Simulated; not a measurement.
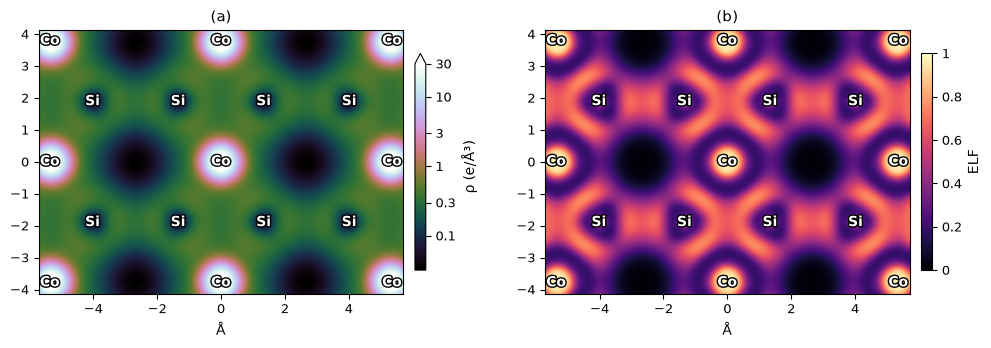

The picture shows: CoSi$_{2}$. (a) valence pseudo-density; (b) electron localisation function on the (011) plane of the conventional cell.

Space group Fm-3m; the program warned that a starting moment wasn't kept; spin-polarised, but the moments vanished.

All numbers below come from Kohn-Sham DFT of a periodic cell, PBE, built-in PAW.

The density is the valence pseudo-density of a PAW calculation; it isn't the true density close to the nuclei.

```cif
data_structure
_symmetry_space_group_name_H-M 'P 1'
_symmetry_Int_Tables_number 1
_cell_length_a 5.3560
_cell_length_b 5.3560
_cell_length_c 5.3560
_cell_angle_alpha 90.000
_cell_angle_beta 90.000
_cell_angle_gamma 90.000
_cell_volume 153.65
loop_
_atom_site_label
_atom_site_type_symbol
_atom_site_fract_x
_atom_site_fract_y
_atom_site_fract_z
_atom_site_occupancy
Co1 Co 0.00000 0.00000 0.00000 1
Co2 Co 0.50000 0.50000 0.00000 1
Co3 Co 0.50000 0.00000 0.50000 1
Co4 Co 0.00000 0.50000 0.50000 1
Si1 Si 0.75000 0.25000 0.25000 1
Si2 Si 0.25000 0.75000 0.25000 1
Si3 Si 0.25000 0.25000 0.75000 1
Si4 Si 0.75000 0.75000 0.75000 1
Si5 Si 0.25000 0.25000 0.25000 1
Si6 Si 0.75000 0.75000 0.25000 1
Si7 Si 0.75000 0.25000 0.75000 1
Si8 Si 0.25000 0.75000 0.75000 1
```

Question: Read the bonding off the picture.

Answer:
- The plane passes through Co and Si nuclei.
- Co–Si (2.32 Å): ρ at the midpoint is about 0.49 e/Å³; the ELF peaks at about 0.75 in the valence shell of Si, 0.9 Å from its nucleus, and is about 0.50 at the midpoint.
- Between the atoms the lowest density in this plane is 0.03 e/Å³.
- The features right at Co lie inside the PAW spheres, where the map follows smoothed inner orbitals and isn't to be read closely.

Cost: the PBE single point behind this (3 atoms in its input) took 3 s of wall time on 2 threads of Intel Xeon Platinum 8259CL (Skylake/Cascade Lake), with a peak memory of 0.41 GiB. The command was `dft run input.yaml --threads 2 --pin off --max-ram 5632MiB --backend cpu --events-out ev --progress --plain --runs-dir out`. The host was shared, and the program was a development build.
